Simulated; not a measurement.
## SrO (Fm-3m): Lu_Sr-I_O, q = 0

One charge state (0) of a complex in SrO (Fm-3m), run in a cell of 54 host atoms with 1 Sr and 1 O taken out and 1 Lu and 1 I put in.

Main program and level: unnamed code; plane-wave PAW DFT, r2SCAN; relaxation and single points of a defect supercell.

### 1. The structure

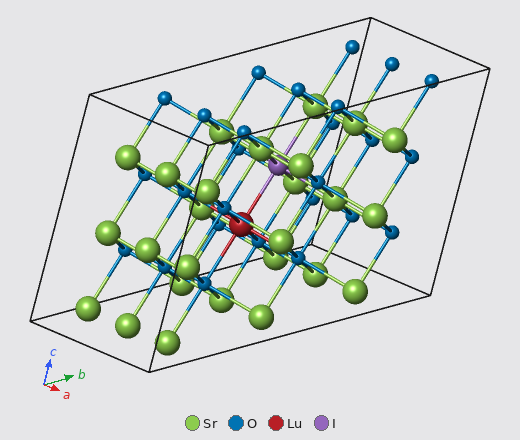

The cell as given, slightly off an axis (strontium green, oxygen blue, lutetium red, iodine purple).

The cell holds 54 atoms: 26 Sr, 26 O, 1 Lu and 1 I. Its edges and angles: a = 10.947 Å, b = 10.947 Å, c = 10.947 Å, α = 60.0°, β = 60.0°, γ = 60.0°. It derives from SrO (space group Fm-3m). Nearest the centre at fractional (0.417, 0.583, 0.583): Lu27 at 1.29 Å, I36 at 1.29 Å, O34 at 2.88 Å, O30 at 2.88 Å, Sr15 at 2.88 Å, Sr11 at 2.88 Å, O52 at 2.88 Å, O48 at 2.88 Å.

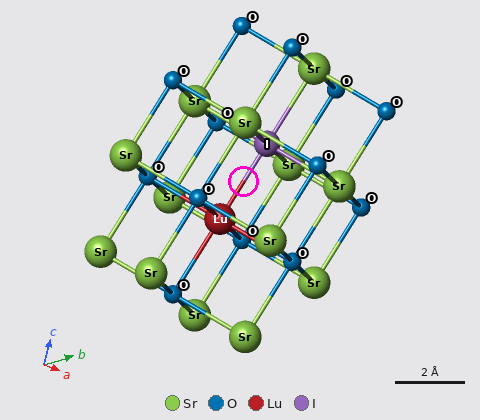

The atoms within 5 Å of the centre. A ring marks the centre wherever it is empty.

As a file:

```xyz
54
Lattice="0.0000 7.7404 7.7404 7.7404 0.0000 7.7404 7.7404 7.7404 0.0000" Properties=species:S:1:pos:R:3 pbc="T T T"
Sr    2.5801    2.5801    2.5801
O     0.0000    0.0000    0.0000
Sr    5.1603    5.1603    2.5801
O     2.5801    2.5801    0.0000
Sr    7.7404    7.7404    2.5801
O     5.1603    5.1603    0.0000
Sr    5.1603    2.5801    5.1603
O     2.5801    0.0000    2.5801
Sr    7.7404    5.1603    5.1603
O     5.1603    2.5801    2.5801
Sr   10.3205    7.7404    5.1603
O     7.7404    5.1603    2.5801
Sr    7.7404    2.5801    7.7404
O     5.1603    0.0000    5.1603
Sr   10.3205    5.1603    7.7404
O     7.7404    2.5801    5.1603
Sr   12.9007    7.7404    7.7404
O    10.3205    5.1603    5.1603
Sr    2.5801    5.1603    5.1603
O     0.0000    2.5801    2.5801
Sr    5.1603    7.7404    5.1603
O     2.5801    5.1603    2.5801
Sr    7.7404   10.3205    5.1603
O     5.1603    7.7404    2.5801
Sr    5.1603    5.1603    7.7404
O     2.5801    2.5801    5.1603
Lu    7.7404    7.7404    7.7404
O     5.1603    5.1603    5.1603
Sr   10.3205   10.3205    7.7404
O     7.7404    7.7404    5.1603
Sr    7.7404    5.1603   10.3205
O     5.1603    2.5801    7.7404
Sr   10.3205    7.7404   10.3205
O     7.7404    5.1603    7.7404
Sr   12.9007   10.3205   10.3205
I    10.3205    7.7404    7.7404
Sr    2.5801    7.7404    7.7404
O     0.0000    5.1603    5.1603
Sr    5.1603   10.3205    7.7404
O     2.5801    7.7404    5.1603
Sr    7.7404   12.9007    7.7404
O     5.1603   10.3205    5.1603
Sr    5.1603    7.7404   10.3205
O     2.5801    5.1603    7.7404
Sr    7.7404   10.3205   10.3205
O     5.1603    7.7404    7.7404
Sr   10.3205   12.9007   10.3205
O     7.7404   10.3205    7.7404
Sr    7.7404    7.7404   12.9007
O     5.1603    5.1603   10.3205
Sr   10.3205   10.3205   12.9007
O     7.7404    7.7404   10.3205
Sr   12.9007   12.9007   12.9007
O    10.3205   10.3205   10.3205
```

The host's dielectric constants go in as inputs: 3.86 for the electrons alone, 21.43 with the ions, computed on the host (DFPT, PBEsol, on the r2SCAN cell), and a cell off the functional's own equilibrium shifts the ionic part.

The cell's shortest repeat is 10.9 Å.

### 2. Relaxation, r2SCAN

Random displacements of about 0.05 Å break the site symmetry at the start, so that the relaxation can reach a distorted minimum if there is one. Forces are taken at one point at (¼, ¼, ¼).

Contents of q0.relax/input.yaml:

```yaml
crystal:
  lattice:
    - [0.0, 2.58013597, 2.58013597]
    - [2.58013597, 0.0, 2.58013597]
    - [2.58013597, 2.58013597, 0.0]
  atoms:
    - { symbol: Sr, position: [0.5, 0.5, 0.5] }
    - { symbol: O, position: [0.0, 0.0, 0.0] }
  supercell: [3, 3, 3]
  defects:
    - { substitution: { at: 26, symbol: Lu } }
    - { substitution: { at: 35, symbol: I } }
basis:
  ecutwfc: 500
  xc_grid: 2
hamiltonian:
  xc: r2scan
  pseudopotentials: { kind: paw, paw: { folder: soft_1 } }
kpoints:
  mp_grid: { grid: [1, 1, 1], shift: [0.25, 0.25, 0.25] }
scf:
  occupations: { method: fixed }
  max_iter: 60
output:
  forces: true
  charged_corrections:
    epsilon: 3.86
    static_epsilon: 21.43
    defect_position: [0.416667, 0.583333, 0.583333]
relax:
  f_tol: 0.02
  max_steps: 80
  random_displacement: { amplitude: 0.05, seed: 6293 }
checkpoint:
  write: "../q0.relax.run"
  compress: false
  write_wavefunctions: true
  write_every: 100000
```

The run is started by

```sh
> dft run input.yaml --threads 4 --pin off --max-ram 15073MiB --backend cpu --events-out ev --progress --plain --runs-dir out
```

Numbers of over 12 decimals in the logs are rounded to 6 here.

Output:

```text
[... repeated set-up lines and file paths are left out, and long positions are rounded to six places ...]
Engine: dft, aarch64-unknown-linux-gnu
Pseudopotentials: kind: paw
Pseudopotential: Sr, paw, valence charge 10, recommended cutoff 500 eV (meta_gga), soft_1/Sr.paw
Pseudopotential: O, paw, valence charge 6, recommended cutoff 500 eV (meta_gga), soft_1/O.paw
Pseudopotential: Lu, paw, valence charge 25, recommended cutoff 500 eV (meta_gga), soft_1/Lu.paw
Pseudopotential: I, paw, valence charge 17, recommended cutoff 500 eV (meta_gga), soft_1/I.paw
Functional definition: r2SCAN
  parameter k0 = 0.174
  parameter k1 = 0.065
  parameter a1 = 4.9479
  exchange = r2scan_x(k0 = k0, k1 = k1, a1 = a1)
  correlation = r2scan_c
Crystal: 54 atoms, lattice volume = 927.516 Å³
Basis set: ecut = 500 eV, 23505 PW (Γ), exchange–correlation on 160×160×160 points (8 copies of the dense FFT grid, shifted against one another)
Bands: 283, of which v1, the nominal top of the filled ones, is band 229 counted from 1 (228 counted from 0)
Symmetry: 1 space group operations
k-points: 1
Non-local potential: Sr, projectors of the file, l = 0: 3, l = 1: 2, l = 2: 2
Non-local potential: O, projectors of the file, l = 0: 2, l = 1: 2, l = 2: 1
Non-local potential: Lu, projectors of the file, l = 0: 3, l = 1: 2, l = 2: 2, l = 3: 3
Non-local potential: I, projectors of the file, l = 0: 2, l = 1: 2, l = 2: 2, l = 3: 1
PAW form: soft (Blöchl's): semilocal exchange-correlation on the pseudo side does not see the compensation charge
PAW frozen core: Sr, regenerated for the run's functional (the file was generated under x = pbe(κ = 0.804, μ = 0.219515), c = pbe(β = 0.066725))
PAW frozen core: O, regenerated for the run's functional (the file was generated under x = pbe(κ = 0.804, μ = 0.219515), c = pbe(β = 0.066725))
PAW frozen core: Lu, regenerated for the run's functional (the file was generated under x = pbe(κ = 0.804, μ = 0.219515), c = pbe(β = 0.066725))
PAW frozen core: I, regenerated for the run's functional (the file was generated under x = pbe(κ = 0.804, μ = 0.219515), c = pbe(β = 0.066725))
PAW one-centre angular grid: Sr, 302 points (default); XC on 160 Gauss nodes
PAW one-centre angular grid: O, 302 points (default); XC on 160 Gauss nodes
PAW one-centre angular grid: Lu, 974 points (default); XC on 160 Gauss nodes
PAW one-centre angular grid: I, 590 points (default); XC on 160 Gauss nodes
Initial density: superposition of atomic densities (chi_scale 0.1, normalization cell, long waves kept (reshape's long-wave potential 0.06 eV rms))
Initial wavefunctions: pseudopotential atomic-orbital guess
Functional: x = r2scan, c = r2scan; τ floored in thin density (d = 2e-4 eV/Å³)
SCF iter   1: F=—  HF=-129571.414149 eV  |F-HF|=—  |Δ(HF+E_count)|=         —  Δρ=8.02e-2  dr2=5.02e1  dr2_τ=2.24e0  ethr=3.10e-3  ⟨swp⟩=7.0  Hψ=1100  notcnv=0  defer=51
preconditioner: auto → Resta (q_TF=auto, 2.426 Å⁻¹)  ε∞=3.4  [insulator: Δε(μ)=0.065 eV  Ē_g=15.364 eV  n_scr=228 (ndim 8)  ℏωp=24.0 eV  f_vac=0.000  ε∞_Penn≈3.4]
SCF iter   2: F=—  HF=-129567.993022 eV  |F-HF|=—  |Δ(HF+E_count)|=    3.42e0  Δρ=3.15e-2  dr2=1.18e1  dr2_τ=1.64e0  ethr=3.10e-3  ⟨swp⟩=4.0  Hψ=712  notcnv=0  defer=52
SCF iter   3: F=—  HF=-129567.162392 eV  |F-HF|=—  |Δ(HF+E_count)|=   8.31e-1  Δρ=1.67e-2  dr2=2.95e0  dr2_τ=1.20e-1  ethr=2.57e-3  ⟨swp⟩=3.0  Hψ=399  notcnv=0  defer=52
SCF iter   4: F=—  HF=-129568.316814 eV  |F-HF|=—  |Δ(HF+E_count)|=    1.15e0  Δρ=9.87e-3  dr2=6.55e-1  dr2_τ=6.78e-2  ethr=6.44e-4  ⟨swp⟩=4.0  Hψ=602  notcnv=0  defer=52
SCF iter   5: F=—  HF=-129567.931212 eV  |F-HF|=—  |Δ(HF+E_count)|=   3.86e-1  Δρ=2.98e-3  dr2=7.22e-2  dr2_τ=4.74e-3  ethr=1.43e-4  ⟨swp⟩=5.0  Hψ=800  notcnv=0  defer=52
SCF iter   6: F=—  HF=-129567.947438 eV  |F-HF|=—  |Δ(HF+E_count)|=   1.62e-2  Δρ=1.58e-3  dr2=3.39e-2  dr2_τ=1.56e-3  ethr=1.58e-5  ⟨swp⟩=4.0  Hψ=541  notcnv=0  defer=52
SCF iter   7: F=—  HF=-129567.946868 eV  |F-HF|=—  |Δ(HF+E_count)|=   5.70e-4  Δρ=6.17e-4  dr2=3.83e-3  dr2_τ=3.57e-4  ethr=7.39e-6  ⟨swp⟩=3.0  Hψ=332  notcnv=0  defer=52
SCF iter   8: F=—  HF=-129567.949077 eV  |F-HF|=—  |Δ(HF+E_count)|=   2.21e-3  Δρ=2.05e-4  dr2=3.20e-4  dr2_τ=2.77e-5  ethr=8.37e-7  ⟨swp⟩=2.0  Hψ=469  notcnv=0  defer=52
SCF iter   9: F=—  HF=-129567.949302 eV  |F-HF|=—  |Δ(HF+E_count)|=   2.25e-4  Δρ=1.39e-4  dr2=1.45e-4  dr2_τ=1.72e-5  ethr=6.98e-8  ⟨swp⟩=3.0  Hψ=468  notcnv=0  defer=52
SCF iter  10: F=—  HF=-129567.949288 eV  |F-HF|=—  |Δ(HF+E_count)|=   1.35e-5  Δρ=4.34e-5  dr2=2.44e-5  dr2_τ=1.16e-6  ethr=3.16e-8  ⟨swp⟩=2.0  Hψ=467  notcnv=0  defer=52
SCF iter  11: F=-129567.949287 eV  HF=-129567.949287 eV  |F-HF|=2.72e-7  |Δ(HF+E_count)|=   9.83e-7  Δρ=9.68e-6  dr2=9.77e-7  dr2_τ=8.07e-8  ethr=2.18e-9  ⟨swp⟩=6.0  Hψ=1204  notcnv=0
SCF 1 converged in 11 iterations: F = -129567.949287 eV  dr2 = 9.77e-7
  greatest PAW one-centre occupation: 0.999 electrons in one spin orbital (limit 2), on the I atom at site 35 (counted from 0), in its partial waves of l = 2
relax step   1: F+E_penalty+E_count = -129567.94928717 eV  Δ(F+E_penalty+E_count) = +0.000e0 eV  max|allowed force component| = 7.529e0 eV/Å  Δτ_max = 0.0000 Å  (11 SCF iters, dr2 threshold 1.00e-5 eV, accepted)
[... the SCF cycles and remarks between the steps are left out from here to the last step ...]
relax step   2: F+E_penalty+E_count = -129572.09944971 eV  Δ(F+E_penalty+E_count) = -4.150e0 eV  max|allowed force component| = 2.444e0 eV/Å  Δτ_max = 0.1950 Å  (7 SCF iters, dr2 threshold 1.00e-4 eV, accepted)
relax step   3: F+E_penalty+E_count = -129573.66316090 eV  Δ(F+E_penalty+E_count) = -1.564e0 eV  max|allowed force component| = 7.491e-1 eV/Å  Δτ_max = 0.1827 Å  (8 SCF iters, dr2 threshold 1.00e-4 eV, accepted)
relax step   4: F+E_penalty+E_count = -129573.90348867 eV  Δ(F+E_penalty+E_count) = -2.403e-1 eV  max|allowed force component| = 3.199e-1 eV/Å  Δτ_max = 0.0873 Å  (6 SCF iters, dr2 threshold 5.27e-5 eV, accepted)
relax step   5: F+E_penalty+E_count = -129573.97352628 eV  Δ(F+E_penalty+E_count) = -7.004e-2 eV  max|allowed force component| = 2.254e-1 eV/Å  Δτ_max = 0.0408 Å  (7 SCF iters, dr2 threshold 9.61e-6 eV, accepted)
relax step   6: F+E_penalty+E_count = -129573.95493936 eV  Δ(F+E_penalty+E_count) = +1.859e-2 eV  max|allowed force component| = 3.107e-1 eV/Å  Δτ_max = 0.0601 Å  (7 SCF iters, dr2 threshold 9.27e-6 eV, rejected (line search))
relax step   7: F+E_penalty+E_count = -129574.00567980 eV  Δ(F+E_penalty+E_count) = -3.215e-2 eV  max|allowed force component| = 4.813e-2 eV/Å  Δτ_max = 0.0275 Å  (9 SCF iters, accepted)
relax step   8: F+E_penalty+E_count = -129574.00461532 eV  Δ(F+E_penalty+E_count) = +1.064e-3 eV  max|allowed force component| = 2.073e-1 eV/Å  Δτ_max = 0.0218 Å  (8 SCF iters, rejected (line search))
relax step   9: F+E_penalty+E_count = -129574.00984389 eV  Δ(F+E_penalty+E_count) = -4.164e-3 eV  max|allowed force component| = 2.450e-2 eV/Å  Δτ_max = 0.0106 Å  (7 SCF iters, accepted)
relax step  10: F+E_penalty+E_count = -129574.01096686 eV  Δ(F+E_penalty+E_count) = -1.123e-3 eV  max|allowed force component| = 2.742e-2 eV/Å  Δτ_max = 0.0110 Å  (8 SCF iters, accepted)
relax step  11: F+E_penalty+E_count = -129574.00492460 eV  Δ(F+E_penalty+E_count) = +6.042e-3 eV  max|allowed force component| = 1.280e-1 eV/Å  Δτ_max = 0.0194 Å  (8 SCF iters, rejected (line search))
SCF iter   1: F=—  HF=-129573.997343 eV  |F-HF|=—  |Δ(HF+E_count)|=         —  Δρ=1.04e-3  dr2=9.30e-3  dr2_τ=7.62e-2  ethr=2.03e-5  ⟨swp⟩=7.0  Hψ=692  notcnv=0  defer=52
SCF iter   2: F=—  HF=-129574.010071 eV  |F-HF|=—  |Δ(HF+E_count)|=   1.27e-2  Δρ=4.34e-4  dr2=1.28e-3  dr2_τ=1.55e-4  ethr=2.03e-6  ⟨swp⟩=2.0  Hψ=537  notcnv=0  defer=52
SCF iter   3: F=—  HF=-129574.009852 eV  |F-HF|=—  |Δ(HF+E_count)|=   2.19e-4  Δρ=1.96e-4  dr2=2.58e-4  dr2_τ=3.46e-5  ethr=2.79e-7  ⟨swp⟩=2.0  Hψ=469  notcnv=0  defer=52
SCF iter   4: F=—  HF=-129574.009861 eV  |F-HF|=—  |Δ(HF+E_count)|=   8.86e-6  Δρ=8.37e-5  dr2=3.87e-5  dr2_τ=3.74e-6  ethr=5.63e-8  ⟨swp⟩=2.0  Hψ=467  notcnv=0  defer=52
SCF iter   5: F=—  HF=-129574.011659 eV  |F-HF|=—  |Δ(HF+E_count)|=   1.80e-3  Δρ=2.42e-5  dr2=4.96e-6  dr2_τ=4.86e-7  ethr=8.45e-9  ⟨swp⟩=2.0  Hψ=467  notcnv=0  defer=52
SCF iter   6: F=—  HF=-129574.011655 eV  |F-HF|=—  |Δ(HF+E_count)|=   4.10e-6  Δρ=1.01e-5  dr2=8.62e-7  dr2_τ=6.92e-8  ethr=1.08e-9  ⟨swp⟩=3.0  Hψ=553  notcnv=0  defer=52
SCF iter   7: F=—  HF=-129574.011655 eV  |F-HF|=—  |Δ(HF+E_count)|=   1.13e-7  Δρ=4.92e-6  dr2=1.86e-7  dr2_τ=1.67e-8  ethr=1.88e-10  ⟨swp⟩=2.0  Hψ=467  notcnv=0  defer=52
SCF iter   8: F=-129574.011655 eV  HF=-129574.011655 eV  |F-HF|=2.06e-8  |Δ(HF+E_count)|=   8.96e-8  Δρ=2.21e-6  dr2=3.68e-8  dr2_τ=4.61e-9  ethr=2.18e-11  ⟨swp⟩=6.0  Hψ=1172  notcnv=0
SCF 12 converged in 8 iterations: F = -129574.011655 eV  dr2 = 3.68e-8
relax step  12: F+E_penalty+E_count = -129574.01165478 eV  Δ(F+E_penalty+E_count) = -6.879e-4 eV  max|allowed force component| = 9.108e-3 eV/Å  Δτ_max = 0.0040 Å  (8 SCF iters, accepted)
NSCF: frozen V_eff on 1 k-points
the band table was solved once a step of the walk had ended and its energy, with any forces and stress, was formed, with the checks that follow a solve (1471 applications of the Hamiltonian). They found nothing against the state; [...]
iter 1 solved again at ethr=8.06e-12 eV; its pass at ethr=3.10e-3 eV (dr2=3.69e-8 eV) is discarded
SCF iter   1: F=—  HF=-129574.011655 eV  |F-HF|=—  |Δ(HF+E_count)|=         —  Δρ=2.21e-6  dr2=3.67e-8  dr2_τ=4.61e-9  ethr=8.06e-12  ⟨swp⟩=2.0  Hψ=822  notcnv=0
SCF iter   2: F=-129574.011655 eV  HF=-129574.011655 eV  |F-HF|=6.69e-10  |Δ(HF+E_count)|=   1.32e-9  Δρ=8.15e-7  dr2=5.36e-9  dr2_τ=1.24e-9  ethr=8.02e-12  ⟨swp⟩=5.0  Hψ=950  notcnv=0
SCF 13 converged in 2 iterations: F = -129574.011655 eV  dr2 = 5.36e-9
NSCF: frozen V_eff on 1 k-points
the band table was solved once a step of the walk had ended and its energy, with any forces and stress, was formed, with the checks that follow a solve (996 applications of the Hamiltonian). They found nothing against the state; [...]
SCF converged after 2 iterations
Free energy (F): -129574.011655 eV
Harris-Foulkes:  -129574.011655 eV  (|F-HF|=6.69e-10)
Internal energy: -129574.011655 eV  (E = F + TS)
E sigma→0 (E₀):  -129574.011655 eV
Fermi energy:    12.059220 eV
--- Per-component energies (eV) ---
  E_band       = -2094.418976
  E_kinetic    = 11151.076677
  E_local      = -34145.040619  (includes V_loc(G=0)·N_el)
  E_nonlocal   = 8177.506257
  E_hartree    = 11111.107415
  E_xc         = -6505.292689
  E_vxc        = -7586.357621  (∫ρ·V_xc dr)
  E_paw        = -87019.275852  (= ΣΔE_a)
  E_vpaw       = -2346.952458  (= ΣTr[D̂ρ^β])
  E_aug_tail   = 0.006244  (compensation charges beyond the density's cutoff)
  E_vtau       = 433.128613  (kinetic-family band-sum trace: ∫τ·v_τ [+ j·A + Jᵃ·Aᵃ] dr)
  E_ewald      = -32340.217873
  E_core_change = -3.881215  (= ΣΔE_core)
  E_smearing   = -0.000000  (= −TS)
  E_closure    = 0.000000  (closes the sum)
  Σ components = -129574.011655   (vs F -129574.011655, Δ=0.00e0)
--- Forces (eV/Å), atoms counted from 1 ---
  atom   1  Sr    -0.00314666    -0.00005493     0.00063739
  atom   2  O      0.00298265    -0.00378446     0.00163899
  [... 8 atoms left out ...]
  atom  11  Sr     0.00514087    -0.00500229     0.00122819
  [... 3 atoms left out ...]
  atom  15  Sr     0.00224490    -0.00364374     0.00229346
  [... 11 atoms left out ...]
  atom  27  Lu     0.00293994     0.00838599     0.00120534
  [... 1 atom left out ...]
  atom  29  Sr     0.00169332     0.00398428     0.00405322
  atom  30  O      0.00149311     0.00054323     0.00094275
  [... 2 atoms left out ...]
  atom  33  Sr     0.00115949    -0.00078770     0.00227001
  atom  34  O      0.00188063    -0.00220854     0.00117608
  [... 1 atom left out ...]
  atom  36  I      0.00524100     0.00100102     0.00038903
  [... 11 atoms left out ...]
  atom  48  O      0.00313733    -0.00225075    -0.00168625
  [... 3 atoms left out ...]
  atom  52  O     -0.00174956    -0.00089809     0.00238324
  [... 2 atoms left out ...]
  max |Σ_I F_I| component: 1.02e-2 eV/Å
--- Band table (eV) ---
  k-point 0: bands = ["-46.8933", "-37.2716", "-37.2599", "-37.2451", [... 275 left out ...] "15.8894", "15.9638", "16.0599", "16.1502"]
--- Relaxed structure (12 steps of the walk, 9 accepted, 0 SCFs on fresh bases) ---
  F+E_penalty+E_count = -129574.01165478 eV   max|allowed force component| = 9.108e-3 eV/Å
  atoms:
    - { symbol: Sr, position: [0.168270, 0.166951, 0.166540] }
    - { symbol: O, position: [-0.005241, 0.005255, 0.005473] }
    [... 8 atoms left out ...]
    - { symbol: Sr, position: [0.145357, 0.480090, 0.856255] }
    [... 3 atoms left out ...]
    - { symbol: Sr, position: [0.144973, 0.856383, 0.480357] }
    [... 11 atoms left out ...]
    - { symbol: Lu, position: [0.519849, 0.480333, 0.479857] }
    [... 1 atom left out ...]
    - { symbol: Sr, position: [0.517658, 0.479639, 0.856762] }
    - { symbol: O, position: [0.353039, 0.347015, 0.645045] }
    [... 2 atoms left out ...]
    - { symbol: Sr, position: [0.517946, 0.856683, 0.479487] }
    - { symbol: O, position: [0.353002, 0.645255, 0.346874] }
    [... 1 atom left out ...]
    - { symbol: I, position: [0.337432, 0.662744, 0.662542] }
    [... 11 atoms left out ...]
    - { symbol: O, position: [0.654588, 0.346697, 0.645337] }
    [... 3 atoms left out ...]
    - { symbol: O, position: [0.654217, 0.645513, 0.346826] }
    [... 2 atoms left out ...]
```

Run time: 4 min. Hardware: 4 threads of Arm Neoverse V2, shared host; peak memory 2.4 GiB.

Step by step:

```csv
step,energy less that of the first step (eV),largest force component (eV/Å)
1,0.0000,7.5294
2,-4.1502,2.4443
3,-5.7139,0.7491
4,-5.9542,0.3199
5,-6.0242,0.2254
6,-6.0057,0.3107
7,-6.0564,0.0481
8,-6.0553,0.2073
9,-6.0606,0.0245
10,-6.0617,0.0274
11,-6.0556,0.1280
12,-6.0624,0.0091
```

Relaxation steps 6, 8, 11 were tried and not accepted.

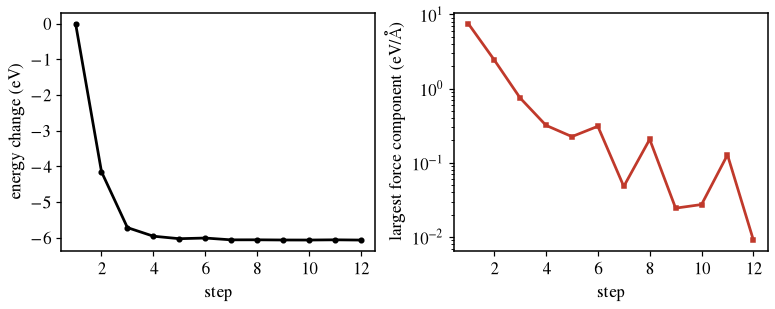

Energy and largest force along the relaxation.

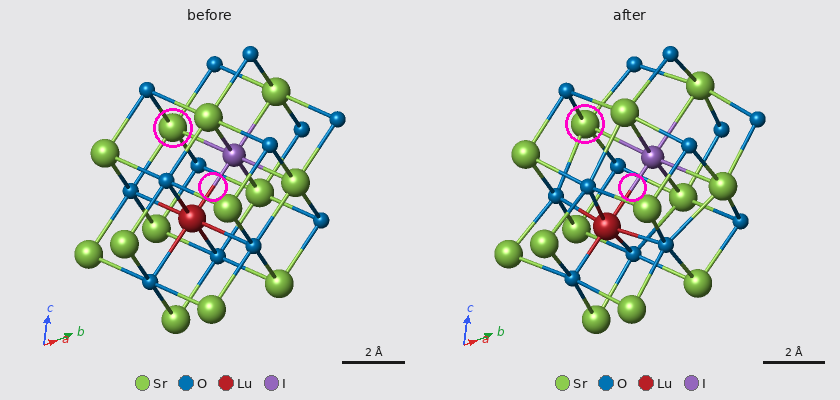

Before and after: the atoms that start within 5 Å of the centre. Sr11, which moves most, is ringed if it is among them. A ring with no atom in it marks the empty centre.

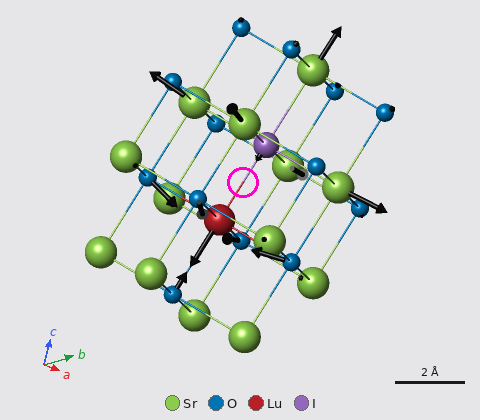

Displacements in the relaxation from the typed sites near the centre, exaggerated, the mean shift taken out; the longest in the cell stands for 0.32 Å. A ring marks the centre wherever it is empty.

The atoms that moved most (Å, from the sites as typed, ahead of the random displacement, the mean shift of all atoms taken out):

```csv
atom,dx,dy,dz,length
Sr11,0.022,0.013,-0.320,0.321
Sr29,0.022,0.319,-0.022,0.320
Sr15,0.025,-0.319,0.010,0.320
Sr33,0.020,-0.019,0.319,0.320
Lu27,-0.310,-0.001,0.001,0.310
Sr17,0.284,-0.004,0.001,0.284
O52,-0.061,0.009,-0.261,0.268
O34,-0.063,0.258,-0.014,0.266
```

The largest force component ends at 0.0091 eV/Å, within the tolerance of 0.02 eV/Å. The energy fell by 6.06 eV, counted from the randomly displaced start.

Neighbours of the ideal centre at the end:

```csv
atom,distance (Å)
I36,1.228
Lu27,1.598
O52,2.684
O48,2.686
O30,2.686
O34,2.687
Sr29,3.182
Sr11,3.183
Sr33,3.183
Sr15,3.185
```

(Part 1 of 2 ends here.)

[Logs are printed without paths, hosts, clocks, repeated set-up lines and the standing remarks that a program may print on its own settings, such as how far it seeks lower states.]

[Hosts, paths, dates, database ids (printed as entryN), source tags and the programs' standing remarks are cut or masked in the printed files.]

[A defect's name tells the site on which it was built; relaxed atoms can leave that site.]

[For some hosts the program warned that the k-mesh of the response run may be too coarse for force constants and the static dielectric constant; such warnings are not shown here.]
